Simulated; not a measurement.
## Atomic calculation for Tb⁸⁺

The terbium ion Tb⁸⁺ in the configuration [Kr] 4d9 4f5 5s2 5p5 (high spin). Computed at this level: scalar-relativistic Kohn-Sham, PBE, spin-polarised, spherical densities, finite nucleus (the in-house radial solver).

**Input**
```
Z 65
configuration [Kr] 4d9 4f5 5s2 5p5
relativity scalar-relativistic
functional pbe,pbe
spin polarised
nucleus finite rms 5.06 fm
c 137.035999084
```

Energies in input and log are in hartree, lengths in bohr (the nuclear radius in fm).

Hardware: 1 CPU thread, shared host.

**Log**
```
1s      1   1.0000       -1911.31122654
2s      1   1.0000        -321.78951935
2p      1   3.0000        -286.60806843
3s      1   1.0000         -76.05126283
3p      1   3.0000         -65.20089276
3d      1   5.0000         -51.05509826
4s      1   1.0000         -19.66618016
4p      1   3.0000         -16.03798742
4d      1   5.0000         -11.05048006
4f      1   5.0000          -5.52800875
5s      1   1.0000          -6.23236401
5p      1   3.0000          -5.14367892
1s      2   1.0000       -1911.30678534
2s      2   1.0000        -321.76272241
2p      2   3.0000        -286.58521125
3s      2   1.0000         -75.94029379
3p      2   3.0000         -65.08861338
3d      2   5.0000         -50.95889896
4s      2   1.0000         -19.39699556
4p      2   3.0000         -15.77381439
4d      2   4.0000         -10.79196386
4f      2   0.0000          -5.28105341
5s      2   1.0000          -6.09402217
5p      2   2.0000          -5.02663438
Etot -11685.088384099907
Ekin 12577.47826795792
Encl -28237.297416959573
Eh 4224.81826490075
Exc -250.08749999900422
err 5.122917973779649e-09
it 15
```

**Orbitals**

| orbital | occupation | energy (eV) | ⟨r⟩ (bohr) | outer maximum (bohr) |
| --- | --- | --- | --- | --- |
| 1s up | 1 | −52009.4 | 0.02151 | 0.0136 |
| 1s down | 1 | −52009.3 | 0.02151 | 0.0136 |
| 2s up | 1 | −8756.3 | 0.09151 | 0.0775 |
| 2s down | 1 | −8755.6 | 0.09151 | 0.0775 |
| 2p up | 3 | −7799.0 | 0.08090 | 0.0628 |
| 2p down | 3 | −7798.4 | 0.08089 | 0.0628 |
| 3s up | 1 | −2069.5 | 0.2394 | 0.220 |
| 3s down | 1 | −2066.4 | 0.2392 | 0.220 |
| 3p up | 3 | −1774.2 | 0.2382 | 0.216 |
| 3p down | 3 | −1771.2 | 0.2379 | 0.216 |
| 3d up | 5 | −1389.3 | 0.2166 | 0.176 |
| 3d down | 5 | −1386.7 | 0.2163 | 0.176 |
| 4s up | 1 | −535.144 | 0.5350 | 0.502 |
| 4s down | 1 | −527.819 | 0.5354 | 0.502 |
| 4p up | 3 | −436.416 | 0.5636 | 0.523 |
| 4p down | 3 | −429.227 | 0.5642 | 0.523 |
| 4d up | 5 | −300.699 | 0.6016 | 0.539 |
| 4d down | 4 | −293.664 | 0.6032 | 0.539 |
| 5s up | 1 | −169.591 | 1.161 | 1.09 |
| 5s down | 1 | −165.827 | 1.173 | 1.10 |
| 4f up | 5 | −150.425 | 0.6754 | 0.518 |
| 4f down | 0 | −143.705 | 0.6837 | 0.519 |
| 5p up | 3 | −139.967 | 1.276 | 1.19 |
| 5p down | 2 | −136.782 | 1.291 | 1.20 |

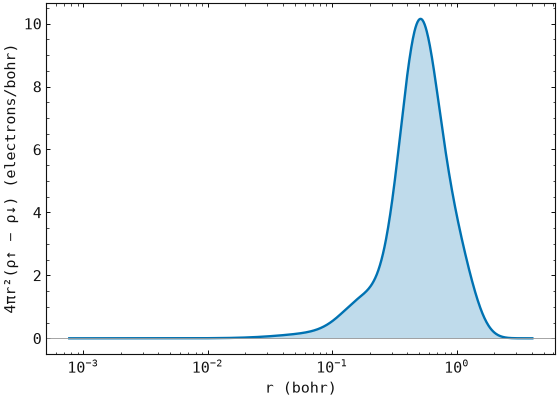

Fig. 1: The radial spin density. The curve integrates to 7 unpaired electrons, held by 4d (+1), 4f (+5) and 5p (+1). Its largest value, 10.1 electrons/bohr, lies near r = 0.51 bohr. Regions of the opposite sign are negligible.

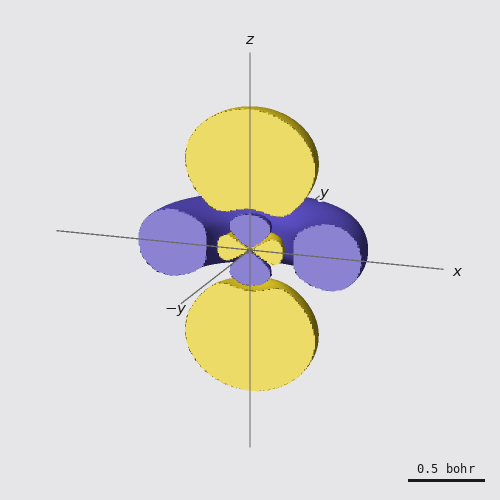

Fig. 2: The 4d(z²) orbital of up spin. The radial function comes from the spherical calculation and is multiplied by a real spherical harmonic; the overall sign is chosen so that the largest lobe of P(r) is positive; at the scalar-relativistic level it is the large component. The surface of constant |ψ| that holds about 80 % of the electron is drawn, yellow where ψ is positive and blue where it is negative, with the half in front of the xz plane cut away and the cut face painted. It has two nodal cones about z and 1 radial node, at r = 0.261 bohr. The outermost maximum of P² lies at 0.539 bohr, ⟨r⟩ = 0.602 bohr, 90 % of the charge lies within 0.896 bohr, and the eigenvalue is −300.7 eV, with 5 electrons in the shell for this spin.

**Key numbers**

| quantity | value |
| --- | --- |
| outcome | converged |
| total energy | −11685.0884 hartree |
| kinetic energy | 12577.4783 hartree |
| electron–nucleus energy | −28237.2974 hartree |
| Hartree energy | 4224.8183 hartree |
| exchange–correlation energy | −250.087500 hartree |
| radius at density 0.001 e/bohr³ | 2.65 bohr |
| SCF iterations | 15 |

Cost: the run behind this needed 0.34 s of wall time on one thread (processor not recorded).
